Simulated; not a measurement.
# MgSiP2 (I-42d): band gap by G0W0 on LDA

How far does one-shot GW move the LDA gap of MgSiP2 (I-42d)?

Program: an electronic-structure code. Level of theory: LDA, then G0W0 on it, plane waves, PAW. Results are calculated unless marked as measured.

**The experiments to reproduce.**

- Gap 2.34 eV: optical gap from short-wave transmission cut-off at 0.53 um; UV-vis-NIR transmittance; bulk crystal (BaCl2 flux-grown crystal, polished wafer 0.5 mm thick) (“Uncovering a Vital Band Gap Mechanism of Pnictides”, 2022, pmc:9109059).

## Step 1: Set-up

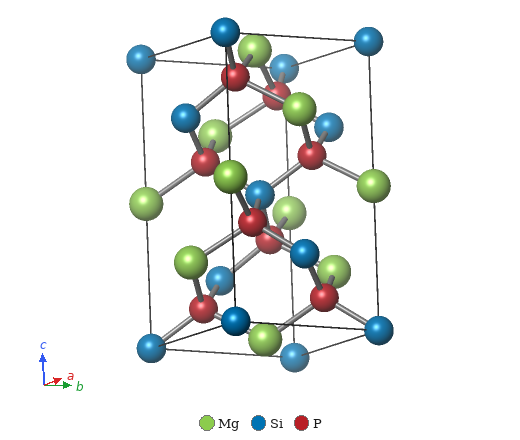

Start, viewed from a free direction; magnesium green, silicon blue, phosphorus red. This picture shows the conventional cell, with its axes. Bonds to atoms that aren't drawn are left out. Some periodic images of atoms are drawn too.

Geometry: measured cell, ions relaxed with LDA. The runs that relaxed it are not among those shown.

The logs state that the PAW files were generated under PBE.

## Step 2: The LDA band structure

Levels along a band path and on the mesh show where this functional puts the band edges.

This step: DFT, LDA, plane waves, PAW; PAW set soft_1.

Contents of input.yaml:

```yaml
crystal:
  lattice:
    - [-2.8605, 2.8605, 5.0475]
    - [2.8605, -2.8605, 5.0475]
    - [2.8605, 2.8605, -5.0475]
  atoms:
    - { symbol: Mg, position: [0.5, 0.5, 0.0] }
    - { symbol: Mg, position: [0.25, 0.75, 0.5] }
    - { symbol: Si, position: [0.0, 0.0, 0.0] }
    - { symbol: Si, position: [0.75, 0.25, 0.5] }
    - { symbol: P, position: [0.375, 0.3328759086, 0.4578759086] }
    - { symbol: P, position: [0.6671240914, 0.125, 1.0421240914] }
    - { symbol: P, position: [0.875, 0.9171240914, 0.5421240914] }
    - { symbol: P, position: [0.0828759086, 0.625, -0.0421240914] }
kpoints:
  mp_grid: { grid: [6, 6, 6] }
  band_path:
    path:
      - [[0.0, 0.0, 0.0], [0.0, 0.0, 0.5], [0.25, 0.25, 0.25], [0.0, 0.5, 0.0], [0.0, 0.0, 0.0], [0.5, 0.5, -0.5], [0.33029181, 0.66970819, -0.33029181]]
      - [[-0.33029181, 0.33029181, 0.33029181], [0.0, 0.0, 0.0]]
      - [[0.0, 0.0, 0.5], [-0.16058362, 0.16058362, 0.5]]
      - [[0.5, 0.5, -0.16058362], [0.5, 0.5, -0.5]]
    npoints: 10
hamiltonian:
  xc: lda
  pseudopotentials: { kind: paw, paw: { folder: soft_1 }, xc_functional: pbe }
scf:
  occupations: { method: fermi_dirac, width: 0.02 }
  n_extra_bands: 6
output:
  eigenvalues: true
```

Started as:

```
$ dft run input.yaml --threads 24 --pin off --max-ram 110592MiB --backend cuda --events-out ev --progress --plain --runs-dir out --devices 1 --max-vram 157GiB
```

Numbers of over 12 decimals in the logs are rounded to 6 here.

The program printed:

```text
scf.n_extra_bands = 6 over 24 filled bands (N_el = 48.0): the run solves 30 bands
GPUs: using 1 of 1 available (devices: 1).
Engine: dft, aarch64-unknown-linux-gnu
Pseudopotentials: kind: paw
Pseudopotential: Mg, paw, valence charge 10, recommended cutoff 420 eV (normal), soft_1/Mg.paw
Pseudopotential: Si, paw, valence charge 4, recommended cutoff 420 eV (normal), soft_1/Si.paw
Pseudopotential: P, paw, valence charge 5, recommended cutoff 420 eV (normal), soft_1/P.paw
Functional definition: SPW92
  exchange = slater_x
  correlation = pw_c
device memory: the entry about to start is reckoned to put 2.3 GiB on a device that reports 182.5 GiB free (of which the cap on the GPU budget leaves the run 157.0 GiB)
GPU FFT provider: cuFFT
GPU libraries: cuBLAS 13.8.1, cuFFT 12.4.0, cuSOLVER 12.3.2
GPU matrix products: emulated (plane waves: as basis.precision tells), large ones in fixed point in workspaces of 1.00 GiB
Crystal: 8 atoms, lattice volume = 165.204 Å³
Basis set: ecut = 420 eV, 3249 PW (Γ)
Bands: 30, of which v1, the nominal top of the filled ones, is band 24 counted from 1 (23 counted from 0)
Symmetry: 8 space group operations
Space group: I-42d (ITA 122), of the structure as read, at distance tolerance 5.5e-5 Å
k-points: 30 of 216 (time reversal used)
Non-local potential: Mg, projectors of the file, l = 0: 3, l = 1: 2, l = 2: 1
Non-local potential: Si, projectors of the file, l = 0: 2, l = 1: 2, l = 2: 1
Non-local potential: P, projectors of the file, l = 0: 2, l = 1: 2, l = 2: 1
PAW form: soft (Blöchl's): semilocal exchange-correlation on the pseudo side does not see the compensation charge
PAW frozen core: Mg, regenerated for the run's functional, and the local potential with it (the file was generated under x = pbe(κ = 0.804, μ = 0.219515), c = pbe(β = 0.066725))
PAW frozen core: Si, regenerated for the run's functional, and the local potential with it (the file was generated under x = pbe(κ = 0.804, μ = 0.219515), c = pbe(β = 0.066725))
PAW frozen core: P, regenerated for the run's functional, and the local potential with it (the file was generated under x = pbe(κ = 0.804, μ = 0.219515), c = pbe(β = 0.066725))
PAW one-centre angular grid: Mg, 110 points (default); XC on 64 Gauss nodes
PAW one-centre angular grid: Si, 110 points (default); XC on 64 Gauss nodes
PAW one-centre angular grid: P, 110 points (default); XC on 64 Gauss nodes
Initial density: superposition of atomic densities (chi_scale 0.1, normalization cell, long waves kept (reshape's long-wave potential 0.02 eV rms))
Initial wavefunctions: pseudopotential atomic-orbital guess
GPU buffer pool allocated for 91125 grid points (all kernels)
GPU transforms: local potential and band sums: pruned to the plane-wave sphere, on 45×45×45
Functional: x = slater, c = lda
SCF iter   1: F=—  HF=-7928.884326 eV  |F-HF|=—  |Δ(HF+E_count)|=         —  Δρ=4.29e-2  dr2=3.59e0  ethr=3.10e-3  ⟨swp⟩=9.3  Hψ=5200  notcnv=0
preconditioner: auto → Resta (q_TF=auto, 2.220 Å⁻¹)  ε∞=4.9  [insulator: Δε(μ)=1.670 eV  Ē_g=8.289 eV  σ=0.020 eV  W_gap=1.00  n_scr=34 (ndim 8)  ℏωp=16.3 eV  f_vac=0.000  D(μ)=0.00/eV (n_scr^D=0)  ε∞_Penn≈4.9]
SCF iter   2: F=—  HF=-7928.014993 eV  |F-HF|=—  |Δ(HF+E_count)|=   8.69e-1  Δρ=2.27e-2  dr2=8.87e-1  ethr=3.10e-3  ⟨swp⟩=2.9  Hψ=1639  notcnv=0  defer=60
SCF iter   3: F=—  HF=-7927.770172 eV  |F-HF|=—  |Δ(HF+E_count)|=   2.45e-1  Δρ=3.50e-3  dr2=3.01e-2  ethr=1.85e-3  ⟨swp⟩=2.5  Hψ=1289  notcnv=0  defer=60
SCF iter   4: F=—  HF=-7927.767502 eV  |F-HF|=—  |Δ(HF+E_count)|=   2.67e-3  Δρ=1.02e-3  dr2=1.53e-3  ethr=6.26e-5  ⟨swp⟩=3.1  Hψ=1519  notcnv=0  defer=60
SCF iter   5: F=—  HF=-7927.767888 eV  |F-HF|=—  |Δ(HF+E_count)|=   3.86e-4  Δρ=2.05e-4  dr2=1.14e-4  ethr=3.18e-6  ⟨swp⟩=2.0  Hψ=1228  notcnv=0  defer=60
SCF iter   6: F=—  HF=-7927.767857 eV  |F-HF|=—  |Δ(HF+E_count)|=   3.17e-5  Δρ=3.47e-5  dr2=1.57e-6  ethr=2.38e-7  ⟨swp⟩=2.0  Hψ=1247  notcnv=0  defer=60
SCF iter   7: F=—  HF=-7927.767860 eV  |F-HF|=—  |Δ(HF+E_count)|=   3.22e-6  Δρ=1.05e-5  dr2=1.60e-7  ethr=2.08e-10  ⟨swp⟩=13.5  Hψ=4451  notcnv=0
SCF iter   8: F=-7927.767860 eV  HF=-7927.767860 eV  |F-HF|=1.31e-9  |Δ(HF+E_count)|=   1.65e-8  Δρ=1.80e-6  dr2=6.39e-9  ethr=2.08e-10  ⟨swp⟩=2.0  Hψ=1741  notcnv=0
SCF 1 converged in 8 iterations: F = -7927.767860 eV  dr2 = 6.39e-9
  greatest PAW one-centre occupation: 1.000 electrons in one spin orbital (limit 2), on the Mg atom at site 1 (counted from 0), in its partial waves of l = 1
device memory: the entry about to start is reckoned to put 5.4 GiB on a device that reports 182.5 GiB free (of which the cap on the GPU budget leaves the run 157.0 GiB)
NSCF: frozen V_eff on 94 k-points, pencils in batches of 32, up to order 132
SCF converged after 8 iterations
Free energy (F): -7927.767860 eV
Harris-Foulkes:  -7927.767860 eV  (|F-HF|=1.31e-9)
Internal energy: -7927.767860 eV  (E = F + TS)
E sigma→0 (E₀):  -7927.767860 eV
Fermi energy:    5.802101 eV
--- Per-component energies (eV) ---
  E_band       = -698.286474
  E_kinetic    = 501.119213
  E_local      = -4096.759196  (includes V_loc(G=0)·N_el)
  E_nonlocal   = 572.644933
  E_hartree    = 1430.848900
  E_xc         = -455.063404
  E_vxc        = -411.729200  (∫ρ·V_xc dr)
  E_paw        = -3646.544042  (= ΣΔE_a)
  E_vpaw       = -125.258366  (= ΣTr[D̂ρ^β])
  E_aug_tail   = -0.000197  (compensation charges beyond the density's cutoff)
  E_ewald      = -2234.953094
  E_core_change = 0.939027  (= ΣΔE_core)
  E_smearing   = -0.000000  (= −TS)
  E_closure    = 0.000000  (closes the sum)
  Σ components = -7927.767860   (vs F -7927.767860, Δ=0.00e0)
--- Band table (eV; the first three rows and the last of 30) ---
  k-point 0: bands = [... 20 lower, 3.4560, 4.9023, 4.9023, 5.2255, 6.3787, 7.4326, 7.9917, 8.9970, ... 2 higher]
  k-point 1: bands = [... 20 lower, 3.5505, 4.1073, 4.7744, 4.8138, 6.8471, 8.3482, 8.3722, 8.9787, ... 2 higher]
  k-point 2: bands = [... 20 lower, 3.8601, 3.9809, 4.5237, 4.6822, 7.4994, 8.0402, 8.7194, 8.9735, ... 2 higher]
  k-point 29: bands = [... 20 lower, 3.3164, 3.3164, 4.6180, 4.6180, 7.0495, 7.0495, 7.0930, 7.0930, ... 2 higher]
```

Wall time 1.9 s (1 × NVIDIA GB200 with 24 threads of Arm Neoverse V2, shared host); peak memory 0.98 GiB; 3.5 s of CPU time.

Numbers from this step:

| Property | Result |
| --- | --- |
| filled bands | 24 |
| gap | 1.153 eV |
| valence top at | Γ |
| conduction bottom at | Γ |
| least direct gap | 1.153 eV |

Over mesh and path the gap is 1.153 eV, direct, at k = Γ.

Electronic bands along the path, in eV, zero at the top of the highest nominally filled band:

| point | band 21 | band 22 | band 23 | band 24 | band 25 | band 26 | band 27 | band 28 |
| --- | --- | --- | --- | --- | --- | --- | --- | --- |
| Γ | -1.77 | -0.32 | -0.32 | 0.00 | 1.15 | 2.21 | 2.77 | 3.77 |
| X | -0.91 | -0.91 | -0.40 | -0.40 | 2.21 | 2.21 | 3.24 | 3.24 |
| P | -0.79 | -0.79 | -0.79 | -0.79 | 2.55 | 2.55 | 3.08 | 3.08 |
| N | -1.38 | -1.19 | -0.68 | -0.56 | 2.65 | 3.21 | 3.29 | 4.01 |
| Γ | -1.77 | -0.32 | -0.32 | 0.00 | 1.15 | 2.21 | 2.77 | 3.77 |
| M | -1.91 | -1.91 | -0.61 | -0.61 | 1.82 | 1.82 | 1.87 | 1.87 |
| S | -1.66 | -1.29 | -0.78 | -0.21 | 1.76 | 2.78 | 3.08 | 3.21 |
| jump to S0 | -1.66 | -1.29 | -0.78 | -0.21 | 1.76 | 2.78 | 3.08 | 3.21 |
| Γ | -1.77 | -0.32 | -0.32 | 0.00 | 1.15 | 2.21 | 2.77 | 3.77 |
| jump to X | -0.91 | -0.91 | -0.40 | -0.40 | 2.21 | 2.21 | 3.24 | 3.24 |
| R | -1.02 | -1.02 | -0.53 | -0.53 | 2.44 | 2.44 | 3.53 | 3.53 |
| jump to G | -1.02 | -1.02 | -0.53 | -0.53 | 2.44 | 2.44 | 3.53 | 3.53 |
| M | -1.91 | -1.91 | -0.61 | -0.61 | 1.82 | 1.82 | 1.87 | 1.87 |

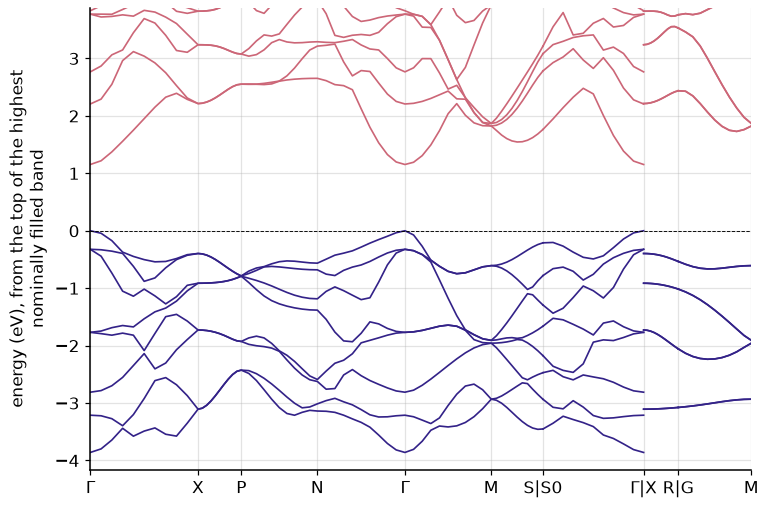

Electronic bands along the path; lines of filled and empty bands in two colours.

## Step 3: G0W0 on the 4×4×4 mesh

G0W0 replaces the xc potential by a self-energy built once from the orbitals of the start. Levels are corrected in the window of bands that the input names, at points of the mesh.

This step: G0W0 on LDA, plane waves, PAW; PAW set soft_1.

input.yaml, the sections that differ from step 2:

```yaml
kpoints:
  mp_grid: { grid: [4, 4, 4] }
scf:
  occupations: { method: fixed }
gw:
  n_empty_bands: 982
  ecut_chi: 190.0
  qp_bands: [v2, c2]
  qp_kpoints: band_edges
  screening: { model: contour_deformation }
# crystal, hamiltonian: as in step 2
# output: removed
```

The program printed:

```text
GPUs: using 1 of 1 available (devices: 1).
[...]
Crystal: 8 atoms, lattice volume = 165.204 Å³
Basis set: ecut = 420 eV, 3249 PW (Γ)
Bands: 32, of which v1, the nominal top of the filled ones, is band 24 counted from 1 (23 counted from 0)
Symmetry: 8 space group operations
[...]
k-points: 13 of 64 (time reversal used)
[...]
SCF iter   1: F=—  HF=-7928.883053 eV  |F-HF|=—  |Δ(HF+E_count)|=         —  Δρ=4.28e-2  dr2=3.57e0  ethr=3.10e-3  ⟨swp⟩=5.7  Hψ=1807  notcnv=0  defer=68
[...]
SCF iter   8: F=-7927.767105 eV  HF=-7927.767105 eV  |F-HF|=4.37e-10  |Δ(HF+E_count)|=  7.84e-10  Δρ=1.81e-6  dr2=5.40e-9  ethr=2.08e-10  ⟨swp⟩=2.0  Hψ=780  notcnv=0
SCF 1 converged in 8 iterations: F = -7927.767105 eV  dr2 = 5.40e-9
[...]
NSCF: frozen V_eff on 13 k-points, pencils in batches of 32, up to order 128
the band table was solved once the SCF had ended and its energy, with any forces and stress, was formed, with the checks that follow a solve (2003 applications of the Hamiltonian). They found nothing against the state; the energy, forces and stress were not computed again (output.eigenvalues in the input reference)
[...]
NSCF: frozen V_eff on 13 k-points
G₀W₀ screening: q 1/13
[... further progress lines ...]
[...]
SCF converged after 8 iterations
Free energy (F): -7927.767105 eV
[...]
Internal energy: -7927.767105 eV  (E = F + TS)
E sigma→0 (E₀):  -7927.767105 eV
Fermi energy:    5.225601 eV
[...]
--- Band table (eV; the first three rows and the last of 13) ---
  k-point 0: bands = [... 20 lower, 3.4560, 4.9023, 4.9023, 5.2256, 6.3788, 7.4325, 7.9918, 8.9971, ... 4 higher]
  k-point 1: bands = [... 20 lower, 3.6923, 4.2088, 4.3445, 4.7224, 7.1770, 8.2657, 8.9197, 9.0631, ... 4 higher]
  k-point 2: bands = [... 20 lower, 4.3115, 4.3115, 4.8290, 4.8290, 7.4395, 7.4395, 8.4639, 8.4639, ... 4 higher]
  k-point 12: bands = [... 20 lower, 3.3165, 3.3165, 4.6180, 4.6180, 7.0495, 7.0495, 7.0931, 7.0931, ... 4 higher]
--- G₀W₀: contour deformation, 7 samples at zero and on the imaginary axis and 1 off it, 64 q-points, 982 empty bands' worth ---
  eigenvalues of the whole cell's RPA ε∞ on this k-mesh (on a slab, of 1 + 4πα/V) = 8.4894, 8.4894, 8.7023; static W/v taken at q = 0 is 0.116860
  gw.qp_kpoints: band_edges: 9 of 13 stored k-points solved, in 1 pass; an edge of the gap read off the rows below is read off those points alone
    valence top: of the k-points left out ik 5 came nearest to being solved in a further pass, in band 24 (counted from 1, as in the quasiparticle table): it holds the edge there only if its correction is more favourable than any solved in that band by at least 0.565 eV; those differ by 0.046 eV
    conduction bottom: of the k-points left out ik 8 came nearest to being solved in a further pass, in band 25 (counted from 1, as in the quasiparticle table): it holds the edge there only if its correction is more favourable than any solved in that band by at least 0.884 eV; those differ by 0.111 eV
    ik  band        ε_KS         Σx   Σc(E_QP)       V_xc       Z   E_QP_lin       E_QP  E_QP is
     0    23      4.9023   -15.6362     1.2106   -13.8529  0.7496     4.3251     4.3296  root
     0    24      5.2256   -15.4421     1.1046   -13.7792  0.7501     4.6633     4.6673  root
     0    25      6.3788    -5.5055    -3.6435    -9.3671  0.7826     6.5974     6.5968  root
     0    26      7.4325    -6.1322    -3.9498   -10.4164  0.7779     7.7683     7.7669  root
     1    23      4.3445   -14.8811     1.3730   -12.9593  0.7430     3.7906     3.7958  root
     1    24      4.7224   -15.4003     1.3261   -13.4949  0.7460     4.1381     4.1431  root
     1    25      7.1770    -5.8632    -3.8784   -10.0036  0.7773     7.4398     7.4389  root
     1    26      8.2657    -8.3551    -4.3632   -13.0940  0.7554     8.6436     8.6414  root
     2    23      4.8290   -15.2835     1.3641   -13.3362  0.7439     4.2408     4.2460  root
     2    24      4.8290   -15.2835     1.3641   -13.3362  0.7439     4.2408     4.2460  root
     2    25      7.4395    -7.6348    -3.9912   -11.9547  0.7698     7.7695     7.7681  root
     2    26      7.4395    -7.6348    -3.9912   -11.9547  0.7698     7.7695     7.7681  root
     3    23      4.6292   -15.1411     1.2973   -13.2804  0.7464     4.0610     4.0658  root
     3    24      4.9408   -15.3025     1.2053   -13.5351  0.7480     4.3742     4.3786  root
     3    25      7.3493    -5.8890    -3.9042   -10.0273  0.7748     7.5841     7.5834  root
     3    26      8.0144    -7.1968    -4.0935   -11.5905  0.7655     8.3157     8.3144  root
     4    23      4.6212   -15.3273     1.4032   -13.3429  0.7433     4.0346     4.0399  root
     4    24      4.7740   -15.0795     1.3545   -13.1483  0.7441     4.1923     4.1974  root
     4    25      7.7610    -7.6247    -4.1023   -12.0413  0.7645     8.0766     8.0753  root
     4    26      7.9583    -7.5364    -4.1482   -12.0066  0.7642     8.2818     8.2803  root
     6    23      4.6540   -15.2340     1.3967   -13.2532  0.7437     4.0646     4.0700  root
     6    24      4.9389   -15.3476     1.2577   -13.5193  0.7467     4.3637     4.3684  root
     6    25      7.4303    -6.6914    -3.9630   -10.9389  0.7717     7.7157     7.7147  root
     6    26      7.5613    -7.0333    -4.0403   -11.3938  0.7711     7.8829     7.8816  root
     9    23      4.3626   -15.1293     1.5569   -12.9843  0.7389     3.7683     3.7745  root
     9    24      4.8966   -15.1858     1.3010   -13.3092  0.7456     4.3161     4.3210  root
     9    25      7.1186    -6.6783    -3.8678   -10.8133  0.7739     7.3866     7.3858  root
     9    26      7.4675    -6.4351    -3.9876   -10.7077  0.7738     7.7536     7.7526  root
    10    23      4.5721   -15.2711     1.3884   -13.3047  0.7436     3.9889     3.9942  root
    10    24      4.9145   -15.0355     1.3045   -13.1549  0.7452     4.3334     4.3384  root
    10    25      7.4494    -7.0234    -4.0224   -11.3522  0.7695     7.7570     7.7558  root
    10    26      8.3042    -6.8928    -4.3057   -11.5335  0.7645     8.6409     8.6392  root
    12    23      4.6180   -15.1318     1.5472   -12.9803  0.7400     4.0075     4.0138  root
    12    24      4.6180   -15.1318     1.5472   -12.9803  0.7400     4.0075     4.0138  root
    12    25      7.0495    -6.0666    -3.7807   -10.0697  0.7791     7.2726     7.2720  root
    12    26      7.0495    -6.0666    -3.7807   -10.0697  0.7791     7.2726     7.2720  root
```

It took 27 s on 1 × NVIDIA GB200 with 24 threads; peak memory 3.8 GiB; 87 s of CPU time.

This step gave:

- bands summed: 1006
- RPA ε∞ on this mesh (eigenvalues): 8.489, 8.489, 8.702
- plane waves in the screening matrix: 1023
- q-points in the mesh: 64
- G0W0 gap over the corrected points: 1.930 eV
- k of the valence top: 0, 0, 0
- k of the conduction bottom: 0, 0, 0
- starting gap on the mesh: 1.153 eV
- Z at the valence top: 0.7501
- Z at the conduction bottom: 0.7826
- least direct G0W0 gap over the corrected points: 1.930 eV

Over 9 of 13 irreducible mesh points the G0W0 gap is 1.930 eV, direct, at k = Γ. The LDA gap of this run on the mesh is 1.153 eV. The two states that bound the G0W0 gap lie that far apart at the start, so the correction of the gap is 1.930 − 1.153 = +0.777 eV. The start of this run differs from the step before in mesh (6×6×6 and 4×4×4).

(Part 1 of 2 ends here.)

[Paths, hosts, dates, memory and timing lines, banners, echoed tables and standing remarks are left out of the program output.]

[Logs are printed without paths, hosts, clocks, repeated set-up lines and the standing remarks that a program may print on its own settings, such as how far it seeks lower states.]

[Runs of the session that timed out or met a known fault of the program may be left out.]

[Cells called generated may have been cut or substituted from an entry of the Crystallography Open Database or the Materials Project.]

[Hosts, paths, dates, database ids (printed as entryN), source tags and the programs' standing remarks are cut or masked in the printed files.]

[Where an RPA ε∞ is given, it is that of the G0W0 mesh and is not shown converged in it. Names of k-points follow the symmetry that the program found, which can be lower than the space group named. Band edges on a path are those of the sampled points; other points can move an edge, and change direct to indirect where valleys lie close.]

[Hybrid gaps are those of their k-mesh and are not shown converged in it.]
